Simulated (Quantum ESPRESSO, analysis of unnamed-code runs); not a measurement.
# MgO (Fm-3m):V_O, the line between charges +1/0 (Quantum ESPRESSO), part 2 of 2

How strongly does a change of charge (+1/0) at V_O couple to the lattice of MgO (Fm-3m)? Model: a cell of 32 host atoms with 1 O taken out.

Quantum ESPRESSO 7.5; Quantum ESPRESSO plane-wave DFT, PBEsol, GBRV 1.5 PBEsol potentials; two charge states of a defect supercell and the line between their minima.

So far: The structure; Relaxation at charge +1.

## 3. Relaxation at charge 0

Level of this step: Quantum ESPRESSO plane-wave DFT, PBEsol, GBRV 1.5 PBEsol potentials; relaxation of all atoms of a defect supercell at fixed charge in a uniform background (Quantum ESPRESSO).

The state with one electron more starts from the ideal cell with other random displacements.

pw.in

```
&CONTROL
  calculation = 'relax'
  prefix = 'pwscf'
  outdir = './tmp'
  pseudo_dir = './pseudo'
  tprnfor = .true.
  disk_io = 'low'
  nstep = 90
  forc_conv_thr = 0.00047
  etot_conv_thr = 0.0001
/
&SYSTEM
  ibrav = 0
  nat = 31
  ntyp = 2
  ecutwfc = 45
  ecutrho = 360
  nbnd = 133
  occupations = 'smearing'
  smearing = 'fd'
  degauss = 0.00073499
  nosym = .true.
/
&ELECTRONS
  conv_thr = 3d-08
  electron_maxstep = 100
  mixing_beta = 0.5
/
&IONS
  ion_dynamics = 'bfgs'
/
ATOMIC_SPECIES
Mg    24.3050 mg_pbesol_v1.4.uspp.F.UPF
O     15.9990 o_pbesol_v1.2.uspp.F.UPF
CELL_PARAMETERS angstrom
  -4.2148802397    4.2148802397    4.2148802397
   4.2148802397   -4.2148802397    4.2148802397
   4.2148802397    4.2148802397   -4.2148802397
ATOMIC_POSITIONS crystal
Mg     0.0010284684    0.0029102405    0.0018625561
Mg    -0.0023871213    0.2446989644    0.7483198576
[... 3 atom lines left out ...]
Mg     0.2508835351    0.2509360709    0.4993196668
Mg     0.2480197709    0.5007842328    0.2490857957
[... 2 atom lines left out ...]
Mg     0.4987372627    0.2499478573    0.2491072311
[... 1 atom line left out ...]
Mg     0.4983994422    0.7431053850    0.7477188702
[... 2 atom lines left out ...]
Mg     0.7493954967    0.5020779788    0.7524482942
Mg     0.7502196405    0.7516703674    0.4979803353
[... 14 atom lines left out ...]
O      0.7497700609    0.7495023950   -0.0008066266
K_POINTS gamma
```

Command:

```
OMP_NUM_THREADS=1 mpirun -n 4 pw.x -in pw.in > pw.out
```

Log:

```text
[shortened: banners, details of potentials and solvers, and blank lines are left out]
[banner, memory and clock lines left out]
     gamma-point specific algorithms are used
     bravais-lattice index     =            0
     lattice parameter (alat)  =      13.7957  a.u.
     unit-cell volume          =    2021.2141 (a.u.)^3
     number of atoms/cell      =           31
     number of atomic types    =            2
     number of electrons       =       250.00
     number of Kohn-Sham states=          133
     kinetic-energy cutoff     =      45.0000  Ry
     charge density cutoff     =     360.0000  Ry
     scf convergence threshold =      3.0E-08
     mixing beta               =       0.5000
     number of iterations used =            8  plain     mixing
     energy convergence thresh.=      1.0E-04
     force convergence thresh. =      4.7E-04
     Exchange-correlation= SLA  PW   PSX  PSC
                           (   1   4  10   8   0   0   0)
     nstep                     =           90
     crystal axes: (cart. coord. in units of alat)
               a(1) = (  -0.577350   0.577350   0.577350 )
               a(2) = (   0.577350  -0.577350   0.577350 )
               a(3) = (   0.577350   0.577350  -0.577350 )
     PseudoPot. # 1 for Mg read from file:
     mg_pbesol_v1.4.uspp.F.UPF
     Pseudo is Ultrasoft, Zval = 10.0
[...]
PseudoPot. # 2 for O  read from file:
     o_pbesol_v1.2.uspp.F.UPF
     Pseudo is Ultrasoft + core correction, Zval =  6.0
[...]
atomic species   valence    mass     pseudopotential
     Mg               10.00    24.30500     Mg( 1.00)
[...]
iteration # 10     ecut=    45.00 Ry     beta= 0.50
[...]
k = 0.0000 0.0000 0.0000 (  5093 PWs)   bands (ev):
   -64.6112 -64.5963 -64.5916 -64.5765 -64.5454 -64.5187 -64.4884 -64.4774
[...]
the Fermi energy is    11.7592 ev
!    total energy              =   -2489.11397973 Ry
     estimated scf accuracy    <          3.5E-09 Ry
[...]
convergence has been achieved in  10 iterations
     Forces acting on atoms (cartesian axes, Ry/au):
     atom    1 type  1   force =    -0.01042458   -0.00202017   -0.00242726
[...]
Total force =     0.078868     Total SCF correction =     0.000158
[...]
number of scf cycles    =   1
     number of bfgs steps    =   0
     energy             new  =   -2489.1139797330 Ry
     new trust radius        =       0.0315509533 bohr
[...]
ATOMIC_POSITIONS (crystal)
Mg               0.0007492816        0.0021034679        0.0010813387
[...]
Self-consistent Calculation
[...]
k = 0.0000 0.0000 0.0000 (  5093 PWs)   bands (ev):
   -64.4946 -64.4918 -64.4917 -64.4911 -64.4906 -64.4901 -64.4613 -64.4574
[...]
the Fermi energy is    11.7736 ev
!    total energy              =   -2489.12430438 Ry
[...]
convergence has been achieved in   6 iterations
     Forces acting on atoms (cartesian axes, Ry/au):
     atom    1 type  1   force =     0.00016266    0.00001452   -0.00004337
[...]
Total force =     0.000735     Total SCF correction =     0.000019
[...]
bfgs converged in  10 scf cycles and   9 bfgs steps
[...]
End of BFGS Geometry Optimization
     Final energy             =   -2489.1243043808 Ry
[...]
ATOMIC_POSITIONS (crystal)
Mg              -0.0004813489       -0.0004293199       -0.0012866025
```

Step by step:

| step | energy less that of the first step (eV) |
| --- | --- |
| 0 | 0.0000 |
| 1 | -0.0706 |
| 2 | -0.1159 |
| 3 | -0.1359 |
| 4 | -0.1375 |
| 5 | -0.1391 |
| 6 | -0.1402 |
| 7 | -0.1403 |
| 8 | -0.1404 |
| 9 | -0.1405 |

The atoms that moved most (Å):

| atom | dx | dy | dz | length |
| --- | --- | --- | --- | --- |
| Mg12 | 0.057 | -0.018 | 0.028 | 0.066 |
| Mg4 | -0.007 | -0.039 | 0.014 | 0.042 |
| Mg6 | -0.002 | -0.002 | -0.040 | 0.040 |
| Mg15 | -0.026 | 0.027 | 0.006 | 0.038 |
| Mg10 | -0.037 | 0.003 | 0.003 | 0.037 |
| O24 | -0.028 | 0.018 | 0.005 | 0.034 |
| Mg2 | 0.014 | -0.011 | 0.027 | 0.032 |
| O22 | 0.018 | 0.008 | -0.023 | 0.031 |

Final coordinates:

```
CELL_PARAMETERS angstrom
-4.21488 4.21488 4.21488
4.21488 -4.21488 4.21488
4.21488 4.21488 -4.21488
ATOMIC_POSITIONS crystal
Mg 0.99952 0.99957 0.99871
Mg 0.99957 0.24954 0.74871
Mg 0.99957 0.49964 0.49877
Mg 0.99953 0.74961 0.24880
Mg 0.24957 0.99960 0.74879
Mg 0.24590 0.24596 0.49874
Mg 0.24583 0.49961 0.24508
Mg 0.24956 0.74964 0.99878
Mg 0.49955 0.99964 0.49873
Mg 0.49953 0.24598 0.24514
Mg 0.49953 0.49958 0.99875
Mg 0.49949 0.75317 0.75233
Mg 0.74948 0.99956 0.24873
Mg 0.74955 0.24960 0.99877
Mg 0.75326 0.49963 0.75249
Mg 0.75315 0.75324 0.49877
O 0.99956 0.99957 0.49876
O 0.99988 0.24976 0.24894
O 0.99956 0.49961 0.99879
O 0.99914 0.74938 0.74857
O 0.24975 0.00008 0.24901
O 0.24974 0.24984 0.99925
O 0.24977 0.49955 0.74852
O 0.24977 0.74936 0.49873
O 0.49952 0.99959 0.99873
O 0.49959 0.24984 0.74859
O 0.49953 0.74942 0.24896
O 0.74931 0.99915 0.74850
O 0.74938 0.24983 0.49877
O 0.74928 0.49958 0.24900
O 0.74931 0.74939 0.99832
```

Levels next to the filling edge at the end (bands from 1, the run's own zero):

| spin | band | energy (eV) | filled by count |
| --- | --- | --- | --- |
| both | 121 | 6.787 | yes |
| both | 122 | 7.313 | yes |
| both | 123 | 7.313 | yes |
| both | 124 | 7.313 | yes |
| both | 125 | 9.516 | yes |
| both | 126 | 13.166 | no |
| both | 127 | 14.455 | no |
| both | 128 | 14.456 | no |
| both | 129 | 14.458 | no |
| both | 130 | 16.402 | no |

First to last step the energy falls by 0.140 eV; the largest move, 0.07 Å, is that of Mg12.

## 4. Single points along the line

The straight line between the two minima reduces the change of structure to one coordinate; points past both ends test how harmonic the wells are.

R(λ) = R₀ + λ (R₁ − R₀), centre of mass held: λ = 0 is the minimum of charge 0, λ = 1 that of charge +1. One of the runs, charge +1 at λ = 0:

pw.in

```
&CONTROL
  calculation = 'scf'
  prefix = 'pwscf'
  outdir = './tmp'
  pseudo_dir = './pseudo'
  tprnfor = .true.
  disk_io = 'low'
/
&SYSTEM
  ibrav = 0
  nat = 31
  ntyp = 2
  ecutwfc = 45
  ecutrho = 360
  nbnd = 133
  occupations = 'smearing'
  smearing = 'fd'
  degauss = 0.00073499
  nspin = 2
  starting_magnetization(1) = 0.05
  starting_magnetization(2) = 0.0833
  tot_magnetization = 1
  tot_charge = 1
  nosym = .true.
/
&ELECTRONS
  conv_thr = 3d-08
  electron_maxstep = 100
  mixing_beta = 0.3
  startingpot = 'file'
  startingwfc = 'file'
/
ATOMIC_SPECIES
Mg    24.3050 mg_pbesol_v1.4.uspp.F.UPF
O     15.9990 o_pbesol_v1.2.uspp.F.UPF
CELL_PARAMETERS angstrom
  -4.2148802397    4.2148802397    4.2148802397
   4.2148802397   -4.2148802397    4.2148802397
   4.2148802397    4.2148802397   -4.2148802397
ATOMIC_POSITIONS crystal
Mg    -0.0004813489   -0.0004293199   -0.0012866025
Mg    -0.0004306826    0.2495425886    0.7487097390
[... 3 atom lines left out ...]
Mg     0.2459010965    0.2459620847    0.4987439858
Mg     0.2458268749    0.4996148896    0.2450769245
[... 2 atom lines left out ...]
Mg     0.4995305942    0.2459826563    0.2451428329
[... 1 atom line left out ...]
Mg     0.4994891283    0.7531734255    0.7523262018
[... 2 atom lines left out ...]
Mg     0.7532605274    0.4996257215    0.7524878686
Mg     0.7531500813    0.7532374913    0.4987741791
[... 14 atom lines left out ...]
O      0.7493112552    0.7493899685   -0.0016809378
K_POINTS gamma
```

Log:

```text
[shortened: banners, details of potentials and solvers, and blank lines are left out]
[banner, memory and clock lines left out]
     gamma-point specific algorithms are used
     bravais-lattice index     =            0
     lattice parameter (alat)  =      13.7957  a.u.
     unit-cell volume          =    2021.2141 (a.u.)^3
     number of atoms/cell      =           31
     number of atomic types    =            2
     number of electrons       =       249.00 (up: 125.00, down: 124.00)
     number of Kohn-Sham states=          133
     kinetic-energy cutoff     =      45.0000  Ry
     charge density cutoff     =     360.0000  Ry
     scf convergence threshold =      3.0E-08
     mixing beta               =       0.3000
     number of iterations used =            8  plain     mixing
     Exchange-correlation= SLA  PW   PSX  PSC
                           (   1   4  10   8   0   0   0)
     crystal axes: (cart. coord. in units of alat)
[...]
total energy              =   -2489.08524320 Ry
     estimated scf accuracy    <      24.17043581 Ry
     total magnetization       =     1.00 Bohr mag/cell
[...]
iteration # 14     ecut=    45.00 Ry     beta= 0.30
[...]
k = 0.0000 0.0000 0.0000 (  5093 PWs)   bands (ev):
   -64.7100 -64.7078 -64.7077 -64.7067 -64.7065 -64.7056 -64.2508 -64.2474
[...]
k = 0.0000 0.0000 0.0000 (  5093 PWs)   bands (ev):
   -64.6991 -64.6970 -64.6969 -64.6958 -64.6957 -64.6948 -64.2485 -64.2450
[...]
the spin up/dw Fermi energies are    11.9524    9.3936 ev
!    total energy              =   -2489.82145852 Ry
     estimated scf accuracy    <          6.4E-09 Ry
[...]
total magnetization       =     1.00 Bohr mag/cell
     absolute magnetization    =     1.05 Bohr mag/cell
     convergence has been achieved in  14 iterations
     Forces acting on atoms (cartesian axes, Ry/au):
     atom    1 type  1   force =     0.00016899    0.00001625   -0.00003844
[...]
Total force =     0.133612     Total SCF correction =     0.000103
```

Energies over each state's relaxed minimum (eV):

| λ | Q (amu½ Å) | charge +1 | charge 0 |
| --- | --- | --- | --- |
| -0.5 | -0.426 | 0.6828 | 0.0672 |
| 0 | 0.000 | 0.3044 | 0.0000 |
| 0.33 | 0.281 | 0.1370 | 0.0282 |
| 0.67 | 0.570 | 0.0334 | 0.1159 |
| 1 | 0.851 | 0.0000 | 0.2570 |
| 1.5 | 1.277 | 0.0762 | 0.5736 |

## 5. Configuration-coordinate diagram

Each curve is fitted by a parabola E = ½ Ω² Q² through its minimum; S = relaxation energy / ħΩ.

ΔQ = 0.851 amu½ Å, ΔR = 0.178 Å, modal mass 22.8 amu.

| state | ħΩ (meV) | relaxation energy (eV) | S | largest miss (meV) |
| --- | --- | --- | --- | --- |
| charge +1 | 59.2 | 0.304 | 5.14 | 0.7 |
| charge 0 | 54.3 | 0.257 | 4.73 | 3.3 |

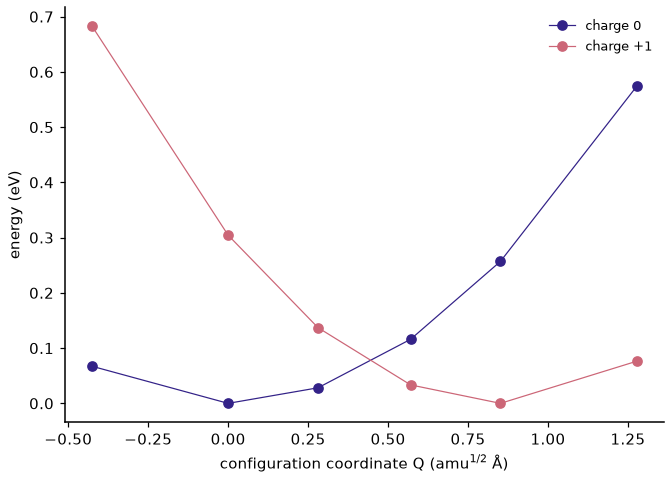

The computed points of both states, each from its own minimum.

## 6. Outcome

- ΔQ: 0.85 amu½ Å
- relaxation energy of charge plus 1: 0.30 eV
- relaxation energy of charge 0: 0.26 eV
- Huang–Rhys factor of charge 0: 4.7

In words: The change of charge moves the atoms by ΔQ = 0.85 amu½ Å, and the cell's lattice takes up 0.30 eV (charge +1) and 0.26 eV (charge 0). From the minimum of charge 0 to that of charge +1 the largest moves are about 0.07 Å, by 6 Mg atoms, 2.1 Å from the defect's centre. These are differences at fixed charge from uncorrected cell energies; ions beyond the cell can't answer, so in an ionic host they are too small. No level is placed here, since that needs the host's edges and a correction. Limits: one start from small random displacements, which can miss a deeper distorted minimum; one cell of 31 atoms at the zone centre, images 7.3 Å apart; that one point can miss the host's band edges, so a level near an edge may be bound by the sampling alone; PBEsol makes the gap too small and tends to spread out bound carriers.

[Logs are printed without paths, hosts, clocks, repeated set-up lines and the standing remarks that a program may print on its own settings, such as how far it seeks lower states.]

[Hosts, paths, dates, database ids (printed as entryN), source tags and the programs' standing remarks are cut or masked in the printed files.]
